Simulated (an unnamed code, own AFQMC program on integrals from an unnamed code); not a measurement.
# GaCN (singlet): AFQMC on the coupled-cluster ladder at distance N2–Ga3 = 6.519 Å, cc-pVDZ

Aim: compute GaCN (singlet) with auxiliary-field quantum Monte Carlo on the same integrals as coupled cluster, and set the energies side by side.

The runs use the unnamed code, Gaussian basis, and an in-house AFQMC program on its integrals; all values are calculated; cc-pVDZ, frozen cores.

The runs, in order: PBE (unrestricted); r2SCAN (unrestricted); PBE0 (unrestricted); B3LYP (unrestricted); wB97M-V (unrestricted); B2PLYP (unrestricted); CCSD(T) on RHF; CCSDT(Q) on RHF; Phaseless AFQMC, single-determinant trial on RHF; UHF; CCSD(T) on UHF; CCSDT(Q) on UHF; Phaseless AFQMC, CISD trial on UHF; Phaseless AFQMC, single-determinant trial on UHF.

7 further runs of the same task are left out: 7 that didn't finish. Runs told in other sessions of the task aren't counted.

## 1. The system

The geometry derives from a PBE0/def2-TZVP stationary point (not a proven minimum). One bond is set to the value named and the two fragments are kept rigid. No spin-orbit coupling is included. The filled d shell of Ga may be among the frozen orbitals whatever the setting's name suggests.

3 atoms, charge 0, spin multiplicity 1.

Atoms are counted from 1 here; the program's logs count them from 0.

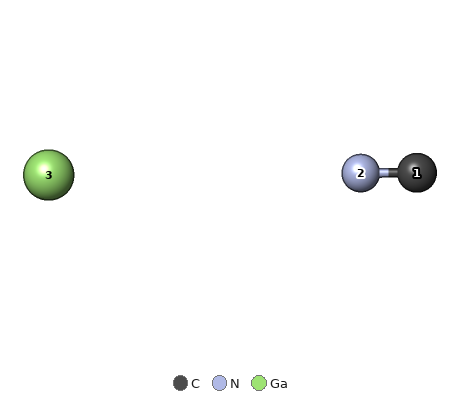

The geometry (carbon dark grey, nitrogen light blue, gallium green); atoms are numbered from 1 in the order of the file.

## 2. PBE (unrestricted)

The input, in.yaml:

```yaml
crystal:
  periodic: [false, false, false]
  atoms:
    - {symbol: C, position_ang: [0.000000, 0.000000, -2.956533]}
    - {symbol: N, position_ang: [0.000000, 0.000000, -1.781233]}
    - {symbol: Ga, position_ang: [0.000000, 0.000000, 4.737767]}
basis:
  gaussian: {orbitals: cc-pVDZ}
magnetization: {spin_polarized: true, initial_magnetization: 0}
hamiltonian: {xc: {name: PBE}}
output: {orbitals: {seedname: orbitals}}
```

Command:

```sh
dft run in.yaml --threads 1 --pin off --events-out ev --progress --plain --max-ram 1382MiB
```

Log:

```text
Functional definition: PBE
  name "PBE"
  cite "Perdew, Burke & Ernzerhof, Phys. Rev. Lett. 77, 3865 (1996) doi:10.1103/PhysRevLett.77.3865"
  parent pbe
  parameter kappa = 0.804
  parameter beta = 0.06672455060314922
  exchange = pbe_x(kappa = kappa, mu = beta*pi^2/3)
  correlation = pbe_c(beta = beta)
595 factors; integrals over basis functions are off by at most 9.7e-4 eV
mean field evaluation 1: about -54881.3315 eV, gradient 3.3e1 eV
mean field evaluation 2: about -54406.2901 eV, gradient 9.2e1 eV
mean field evaluation 4: about -54640.5106 eV, gradient 7.2e1 eV
mean field evaluation 8: about -54629.1577 eV, gradient 8.0e1 eV
mean field evaluation 16: about -54888.7418 eV, gradient 4.3e-4 eV
mean field evaluation 32: about -54888.9945 eV, gradient 2.3e-4 eV
mean field evaluation 64: about -54885.6054 eV, gradient 1.6e1 eV
mean field evaluation 96: about -54887.8139 eV, gradient 3.3e0 eV
mean field evaluation 128: about -54878.1003 eV, gradient 1.4e1 eV
mean field evaluation 160: about -54880.1511 eV, gradient 1.4e0 eV
mean field evaluation 192: about -54888.9966 eV, gradient 2.6e-1 eV
mean field evaluation 224: about -54889.0050 eV, gradient 2.4e-2 eV
mean field -54889.00641237 eV, -2017.1337805497 hartree, gradient 6.7e-7 eV, S^2 0.591968; 16 other end points of the search recorded, 0 dependent functions left out
reference -54889.00645357 eV, -2017.1337820637 hartree; 22, 22 occupied and 33, 33 virtual orbitals, 595 factors
Total energy: -54889.00645357 eV, -2017.1337820637 hartree
```

It took 10 s on 1 thread of Intel Xeon 6975P-C (Granite Rapids), shared host.

From the report: ⟨S²⟩ of the determinant 0.592 (pure singlet: 0.00). The determinant of PBE (⟨S²⟩ 0.59) is far from a pure spin state, so its energy mixes those of several spin states; that is harmless only where they are near-degenerate.

## 3. r2SCAN (unrestricted)

in.yaml: that of step 2 with these lines changed.

```diff
@@ -9,3 +9,2 @@
 magnetization: {spin_polarized: true, initial_magnetization: 0}
-hamiltonian: {xc: {name: PBE}}
-output: {orbitals: {seedname: orbitals}}
+hamiltonian: {xc: {name: r2SCAN}}
```

Same command.

Log, cut to the lines that bear on the results:

```text
Functional definition: r2SCAN
  name "r2SCAN"
  cite "Furness, Kaplan, Ning, Perdew & Sun, J. Phys. Chem. Lett. 11, 8208 (2020) doi:10.1021/acs.jpclett.0c02405"
  cite "Furness, Kaplan, Ning, Perdew & Sun, J. Phys. Chem. Lett. 11, 9248 (2020) doi:10.1021/acs.jpclett.0c03077"
  parent r2scan
[...]
595 factors; integrals over basis functions are off by at most 9.7e-4 eV
[...]
mean field -54897.83725905 eV, -2017.4583081796 hartree, gradient 5.7e-6 eV, S^2 0.601456; 21 other end points of the search recorded, 0 dependent functions left out
reference -54897.83727380 eV, -2017.4583087214 hartree; 22, 22 occupied and 33, 33 virtual orbitals, 595 factors
Total energy: -54897.83727380 eV, -2017.4583087214 hartree
```

Wall time 30 s (1 thread of Intel Xeon 6975P-C (Granite Rapids), shared host).

From the report: ⟨S²⟩ of the determinant 0.601 (pure singlet: 0.00). The determinant of r2SCAN (⟨S²⟩ 0.60) is far from a pure spin state, so its energy mixes those of several spin states; that is harmless only where they are near-degenerate.

## 4. PBE0 (unrestricted)

in.yaml: that of step 3 with these lines changed.

```diff
@@ -9,2 +9,3 @@
 magnetization: {spin_polarized: true, initial_magnetization: 0}
-hamiltonian: {xc: {name: r2SCAN}}
+hamiltonian: {xc: {name: PBE0}}
+output: {orbitals: {seedname: orbitals}}
```

Same command.

Log, cut to the lines that bear on the results:

```text
Functional definition: PBE0
  name "PBE0"
  cite "Adamo & Barone, J. Chem. Phys. 110, 6158 (1999) doi:10.1063/1.478522"
  cite "Perdew, Burke & Ernzerhof, Phys. Rev. Lett. 77, 3865 (1996) doi:10.1103/PhysRevLett.77.3865"
  parent pbe
[...]
595 factors; integrals over basis functions are off by at most 9.7e-4 eV
[...]
mean field -54889.50859935 eV, -2017.1522355807 hartree, gradient 3.1e-6 eV, S^2 0.603348; 25 other end points of the search recorded, 0 dependent functions left out
reference -54889.50862988 eV, -2017.1522367030 hartree; 22, 22 occupied and 33, 33 virtual orbitals, 595 factors
Total energy: -54889.50862988 eV, -2017.1522367030 hartree
```

It took 21 s on 1 thread of Intel Xeon 6975P-C (Granite Rapids), shared host.

From the report: ⟨S²⟩ of the determinant 0.603 (pure singlet: 0.00). The determinant of PBE0 (⟨S²⟩ 0.60) is far from a pure spin state, so its energy mixes those of several spin states; that is harmless only where they are near-degenerate.

## 5. B3LYP (unrestricted)

in.yaml: that of step 4 with these lines changed.

```diff
@@ -9,3 +9,2 @@
 magnetization: {spin_polarized: true, initial_magnetization: 0}
-hamiltonian: {xc: {name: PBE0}}
-output: {orbitals: {seedname: orbitals}}
+hamiltonian: {xc: {name: B3LYP}}
```

Same command.

Log, cut to the lines that bear on the results:

```text
Functional definition: B3LYP
  name "B3LYP"
  cite "Stephens, Devlin, Chabalowski & Frisch, J. Phys. Chem. 98, 11623 (1994) doi:10.1021/j100096a001"
  cite "Becke, Phys. Rev. A 38, 3098 (1988) doi:10.1103/PhysRevA.38.3098"
  cite "Lee, Yang & Parr, Phys. Rev. B 37, 785 (1988) doi:10.1103/PhysRevB.37.785"
  cite "Vosko, Wilk & Nusair, Can. J. Phys. 58, 1200 (1980) doi:10.1139/p80-159"
[...]
595 factors; integrals over basis functions are off by at most 9.7e-4 eV
[...]
mean field -54901.10932216 eV, -2017.5785542808 hartree, gradient 5.3e-6 eV, S^2 0.587561; 24 other end points of the search recorded, 0 dependent functions left out
reference -54901.10958131 eV, -2017.5785638044 hartree; 22, 22 occupied and 33, 33 virtual orbitals, 595 factors
Total energy: -54901.10958131 eV, -2017.5785638044 hartree
```

Wall time 20 s (1 thread of Intel Xeon 6975P-C (Granite Rapids), shared host).

From the report: ⟨S²⟩ of the determinant 0.588 (pure singlet: 0.00). The determinant of B3LYP (⟨S²⟩ 0.59) is far from a pure spin state, so its energy mixes those of several spin states; that is harmless only where they are near-degenerate.

## 6. wB97M-V (unrestricted)

in.yaml: that of step 5 with these lines changed.

```diff
@@ -9,2 +9,3 @@
 magnetization: {spin_polarized: true, initial_magnetization: 0}
-hamiltonian: {xc: {name: B3LYP}}
+hamiltonian: {xc: {name: wB97M-V}}
+output: {orbitals: {seedname: orbitals}}
```

Launched as before.

Log, cut to the lines that bear on the results:

```text
Functional definition: wB97M-V
  name "wB97M-V"
  cite "Mardirossian & Head-Gordon, J. Chem. Phys. 144, 214110 (2016) doi:10.1063/1.4952647"
  cite "Becke, J. Chem. Phys. 107, 8554 (1997) doi:10.1063/1.475007"
  cite "Vydrov & Van Voorhis, J. Chem. Phys. 133, 244103 (2010) doi:10.1063/1.3521275"
  # Of w^i u^j: cxij and so on, Table III.
[...]
  gx(w, u) = 1 - cx + cx01*u + cx10*w
  gss(w, u) = css00 + css04*u^4 + css10*w + css20*w^2 + css43*w^4*u^3
  gos(w, u) = cos00 + cos10*w + (cos20 + cos21*u)*w^2 + (cos60 + cos61*u)*w^6
[...]
      + integral(e_c_pw_mod_opposite_spin*gos(b97_w_opposite, b97_u_opposite)) + vv10(b, c)
595 factors; integrals over basis functions are off by at most 9.7e-4 eV
151 factors; integrals over basis functions are off by at most 5.4e-5 eV
[...]
mean field -54895.45306017 eV, -2017.3706904867 hartree, gradient 3.7e-6 eV, S^2 0.684558; 4 other end points of the search recorded, 0 dependent functions left out
reference -54895.45309955 eV, -2017.3706919338 hartree; 22, 22 occupied and 33, 33 virtual orbitals, 595 factors
Total energy: -54895.45309955 eV, -2017.3706919338 hartree
```

It took 16 s on 1 thread of Intel Xeon 6975P-C (Granite Rapids), shared host; peak memory 0.26 GiB.

From the report: ⟨S²⟩ of the determinant 0.685 (pure singlet: 0.00). The determinant of wB97M-V (⟨S²⟩ 0.68) is far from a pure spin state, so its energy mixes those of several spin states; that is harmless only where they are near-degenerate.

## 7. B2PLYP (unrestricted)

in.yaml: that of step 6 with these lines changed.

```diff
@@ -9,3 +9,3 @@
 magnetization: {spin_polarized: true, initial_magnetization: 0}
-hamiltonian: {xc: {name: wB97M-V}}
-output: {orbitals: {seedname: orbitals}}
+hamiltonian: {xc: {name: B2PLYP}}
+correlation: {electrons: outside_noble_gas}
```

The command is unchanged.

Log, cut to the lines that bear on the results:

```text
Functional definition: B2PLYP
  name "B2PLYP"
  cite "Grimme, J. Chem. Phys. 124, 034108 (2006) doi:10.1063/1.2148954"
  cite "Becke, Phys. Rev. A 38, 3098 (1988) doi:10.1103/PhysRevA.38.3098"
  cite "Lee, Yang & Parr, Phys. Rev. B 37, 785 (1988) doi:10.1103/PhysRevB.37.785"
[...]
595 factors; integrals over basis functions are off by at most 9.7e-4 eV
[...]
mean field -54882.76491973 eV, -2016.9044099259 hartree, gradient 4.6e-8 eV, S^2 0.689748; 16 other end points of the search recorded, 0 dependent functions left out
16 core orbitals not correlated: weight in the atoms' cores, before any rotation towards them, 1.000 or more for the frozen orbitals, at most 0.000 for the correlated occupied ones
reference -54882.76508443 eV, -2016.9044159786 hartree; 6, 6 occupied and 33, 33 virtual orbitals, 595 factors
second order -11.26073545 eV of doubles, -0.00000000 eV of singles
Total energy: -54885.80548300 eV, -2017.0161485652 hartree
```

It took 21 s on 1 thread of Intel Xeon 6975P-C (Granite Rapids), shared host.

From the report: ⟨S²⟩ of the determinant 0.690 (pure singlet: 0.00). The determinant of B2PLYP (⟨S²⟩ 0.69) is far from a pure spin state, so its energy mixes those of several spin states; that is harmless only where they are near-degenerate.

## 8. CCSD(T) on RHF

in.yaml: that of step 7 with these lines changed.

```diff
@@ -8,4 +8,3 @@
   gaussian: {orbitals: cc-pVDZ}
-magnetization: {spin_polarized: true, initial_magnetization: 0}
-hamiltonian: {xc: {name: B2PLYP}}
-correlation: {electrons: outside_noble_gas}
+magnetization: {spin_polarized: false}
+correlation: {method: ccsd_t, electrons: outside_noble_gas, hamiltonian_folder: ham}
```

Launched as before.

Log, cut to the lines that bear on the results:

```text
Functional definition: HF
  name "HF"
  cite "Fock, Z. Phys. 61, 126 (1930) doi:10.1007/BF01340294"
  parent pbe
[...]
595 factors; integrals over basis functions are off by at most 9.7e-4 eV
[...]
mean field -54840.80925316 eV, -2015.3625676181 hartree, gradient 8.6e-6 eV, S^2 0.000000; 0 other end points of the search recorded, 0 dependent functions left out
16 core orbitals not correlated: weight in the atoms' cores, before any rotation towards them, 1.000 or more for the frozen orbitals, at most 0.000 for the correlated occupied ones
reference -54840.80925316 eV, -2015.3625676181 hartree; 6, 6 occupied and 33, 33 virtual orbitals, 595 factors
second order -8.09515150 eV of doubles, -0.00000000 eV of singles
cycle   1  -8.21258572 eV  change   -1.2e-1 eV  update   9.3e-2
[...]
cycle  26  -8.65062076 eV  change   -1.1e-6 eV  update   1.5e-5
perturbative correction -0.30897589 eV, -0.0113546545 hartree
Total energy: -54849.76884981 eV, -2015.6918267220 hartree
```

It took 0.97 s on 1 thread of Intel Xeon 6975P-C (Granite Rapids), shared host.

From the report: correlation -8.9596 eV; T1 0.017; largest double amplitude 0.10.

This run also writes the integrals to the folder ham.

## 9. CCSDT(Q) on RHF

in.yaml: that of step 8 with these lines changed.

```diff
@@ -9,2 +9,2 @@
 magnetization: {spin_polarized: false}
-correlation: {method: ccsd_t, electrons: outside_noble_gas, hamiltonian_folder: ham}
+correlation: {method: ccsdt_q, electrons: outside_noble_gas}
```

Same command.

Log, cut to the lines that bear on the results:

```text
Functional definition: HF
  name "HF"
  cite "Fock, Z. Phys. 61, 126 (1930) doi:10.1007/BF01340294"
  parent pbe
[...]
981 factors; integrals over basis functions are off by at most 1.9e-7 eV
[...]
mean field -54840.80928418 eV, -2015.3625687578 hartree, gradient 7.8e-6 eV, S^2 0.000000; 0 other end points of the search recorded, 0 dependent functions left out
16 core orbitals not correlated: weight in the atoms' cores, before any rotation towards them, 1.000 or more for the frozen orbitals, at most 0.000 for the correlated occupied ones
reference -54840.80928418 eV, -2015.3625687578 hartree; 6, 6 occupied and 33, 33 virtual orbitals, 981 factors
second order -8.09516534 eV of doubles, -0.00000000 eV of singles
cycle   1  -8.21259089 eV  change   -1.2e-1 eV  update   1.1e-1
[...]
cycle 190  -8.96690293 eV  change   2.2e-11 eV  update   1.0e-6
perturbative correction -0.03212538 eV, -0.0011805860 hartree
Total energy: -54849.80831249 eV, -2015.6932769485 hartree
```

Wall time 43 s (1 thread of Intel Xeon 6975P-C (Granite Rapids), shared host); peak memory 0.36 GiB.

From the report: correlation -8.9990 eV; T1 0.015; largest double amplitude 0.10.

## 10. Phaseless AFQMC, single-determinant trial on RHF

It reads the integrals that the CCSD(T) run on this determinant wrote.

Command:

```sh
afqmc ham --method phaseless --trial hf --walkers 120 --populations 1 --least-time 40 --time-step 0.005 --steps-per-block 20 --equilibration-blocks 160 --max-blocks 600 --target-error 0.00252 --factor-cut 1e-05 --seed 4864 --taylor-order 6
```

Log:

```text
orbitals 39  electrons 6 6  factors 256 of 595
reference energy -2015.36256762 Eh
CCSD correlation -0.31790436 Eh in 29 cycles, weight of the determinant in the CISD state 0.8524
energy of the start -2015.362568 Eh
 block  time / (1/Eh)  mean weight  energy / Eh
     1     0.100  1.0012  -2015.442190
     2     0.200  1.0021  -2015.494227
     3     0.300  1.0013  -2015.529739
     4     0.400  1.0028  -2015.565756
     5     0.500  1.0038  -2015.585851
     6     0.600  1.0005  -2015.612790
     7     0.700  1.0003  -2015.621613
     8     0.800  1.0004  -2015.625927
     9     0.900  1.0002  -2015.644927
    10     1.000  1.0022  -2015.652264
    20     2.000  0.9992  -2015.666178
    39     3.900  1.0012  -2015.692266
    58     5.800  0.9994  -2015.762276
    77     7.700  0.9994  -2015.648612
    96     9.600  1.0018  -2015.685394
   115    11.500  1.0003  -2015.669639
   134    13.400  0.9977  -2015.643496
   153    15.300  0.9978  -2015.665474
   172    17.200  1.0041  -2015.699632
   191    19.100  0.9996  -2015.687836
   210    21.000  1.0000  -2015.752479
   229    22.900  1.0012  -2015.745528
   248    24.800  0.9985  -2015.691433
   267    26.700  0.9982  -2015.739034
   286    28.600  0.9977  -2015.700313
   305    30.500  1.0017  -2015.691098
   324    32.400  1.0007  -2015.682066
   343    34.300  0.9995  -2015.709697
   362    36.200  1.0018  -2015.728338
   381    38.100  0.9991  -2015.671450
   400    40.000  0.9982  -2015.803091
   419    41.900  0.9993  -2015.719281
   438    43.800  0.9988  -2015.730857
   457    45.700  1.0029  -2015.864171
   476    47.600  0.9984  -2015.739328
   495    49.500  0.9963  -2015.741644
   514    51.400  0.9987  -2015.710521
   533    53.300  0.9953  -2015.739171
   552    55.200  0.9996  -2015.806789
   571    57.100  0.9958  -2015.692839
   590    59.000  0.9998  -2015.687098
   609    60.900  1.0029  -2015.728255
   628    62.800  0.9983  -2015.669043
   647    64.700  1.0000  -2015.722376
   666    66.600  0.9989  -2015.655435
   685    68.500  0.9992  -2015.688593
   704    70.400  1.0010  -2015.727853
   723    72.300  0.9986  -2015.694714
   742    74.200  1.0002  -2015.751228
blocks merged  error / Eh  count
     1  0.001739  600
     2  0.002262  300
     4  0.002877  150
     8  0.003477  75
    16  0.004235  37
    32  0.004598  18
    64  0.005026  9
energy -2015.723487 +/- 0.004598 Eh
```

Energy -54850.6304 ± 0.1251 eV. Caveats: constraint bias not in the error; error above the target.

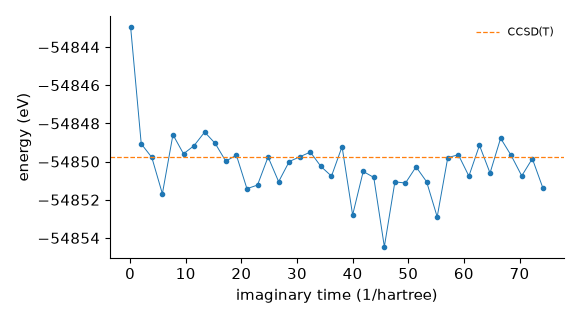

Block energies along the walk.

## 11. UHF

in.yaml: that of step 9 with these lines changed.

```diff
@@ -8,3 +8,4 @@
   gaussian: {orbitals: cc-pVDZ}
-magnetization: {spin_polarized: false}
-correlation: {method: ccsdt_q, electrons: outside_noble_gas}
+magnetization: {spin_polarized: true, initial_magnetization: 0}
+hamiltonian: {xc: hf}
+output: {orbitals: {seedname: orbitals}}
```

Command:

```sh
dft run in.yaml --threads 1 --pin off --events-out ev --progress --plain --max-ram 1382MiB
```

Log, cut to the lines that bear on the results:

```text
Functional definition: HF
  name "HF"
  cite "Fock, Z. Phys. 61, 126 (1930) doi:10.1007/BF01340294"
  parent pbe
[...]
595 factors; integrals over basis functions are off by at most 9.7e-4 eV
[...]
mean field -54841.96878830 eV, -2015.4051797486 hartree, gradient 1.8e-6 eV, S^2 1.423536; 10 other end points of the search recorded, 0 dependent functions left out
reference -54841.96878830 eV, -2015.4051797486 hartree; 22, 22 occupied and 33, 33 virtual orbitals, 595 factors
Total energy: -54841.96878830 eV, -2015.4051797486 hartree
```

Wall time 11 s (1 thread of Intel Xeon 6975P-C (Granite Rapids), shared host).

From the report: ⟨S²⟩ of the determinant 1.424 (pure singlet: 0.00). The determinant of HF (⟨S²⟩ 1.42) is far from a pure spin state, so its energy mixes those of several spin states; that is harmless only where they are near-degenerate.

## 12. CCSD(T) on UHF

in.yaml: that of step 11 with these lines changed.

```diff
@@ -9,3 +9,2 @@
 magnetization: {spin_polarized: true, initial_magnetization: 0}
-hamiltonian: {xc: hf}
-output: {orbitals: {seedname: orbitals}}
+correlation: {method: ccsd_t, electrons: outside_noble_gas, hamiltonian_folder: ham}
```

Same command.

Log, cut to the lines that bear on the results:

```text
Functional definition: HF
  name "HF"
  cite "Fock, Z. Phys. 61, 126 (1930) doi:10.1007/BF01340294"
  parent pbe
[...]
595 factors; integrals over basis functions are off by at most 9.7e-4 eV
[...]
mean field -54841.96878830 eV, -2015.4051797486 hartree, gradient 2.3e-6 eV, S^2 1.423536; 18 other end points of the search recorded, 0 dependent functions left out
determinant -54841.96878830 eV, -2015.4051797486 hartree, with singles and doubles -54850.30727751 eV, -2015.7116135749 hartree
determinant -54841.95183563 eV, -2015.4045567493 hartree, with singles and doubles -54850.29657026 eV, -2015.7112200908 hartree
determinant -54841.56609893 eV, -2015.3903811872 hartree, with singles and doubles -54849.67753439 eV, -2015.6884709422 hartree
determinant -54841.56497133 eV, -2015.3903397487 hartree, with singles and doubles -54849.67666984 eV, -2015.6884391703 hartree
[...]
determinant -54841.95183563 eV, -2015.4045567493 hartree, with singles and doubles -54850.32877769 eV, -2015.7124036920 hartree
determinant -54841.50825659 eV, -2015.3882555201 hartree, with singles and doubles -54850.32815002 eV, -2015.7123806255 hartree
determinant -54841.50768609 eV, -2015.3882345548 hartree, with singles and doubles -54850.32829920 eV, -2015.7123861079 hartree
16 core orbitals not correlated, not the lowest: weight in the atoms' cores, before any rotation towards them, 1.000 or more for the frozen orbitals, at most 0.000 for the correlated occupied ones
reference -54841.96878830 eV, -2015.4051797486 hartree; 6, 6 occupied and 33, 33 virtual orbitals, 595 factors
second order -6.82799152 eV of doubles, -0.00000000 eV of singles
cycle   1  -8.36974022 eV  change    9.1e-6 eV  update   2.8e-6
cycle   2  -8.36973748 eV  change    2.7e-6 eV  update   2.0e-6
perturbative correction -0.35253356 eV, -0.0129553694 hartree
Total energy: -54850.69105934 eV, -2015.7257172970 hartree
```

It took 41 s on 1 thread of Intel Xeon 6975P-C (Granite Rapids), shared host.

From the report: ⟨S²⟩ of the determinant 1.424 (pure singlet: 0.00); correlation -8.7223 eV; T1 0.079; largest double amplitude 0.11. The determinant of CCSD(T) (⟨S²⟩ 1.42) is far from a pure spin state, so its energy mixes those of several spin states; high orders of coupled cluster remove much of that, low ones don't.

This run also writes the integrals to the folder ham.

(Continued in part 2 of 2.)
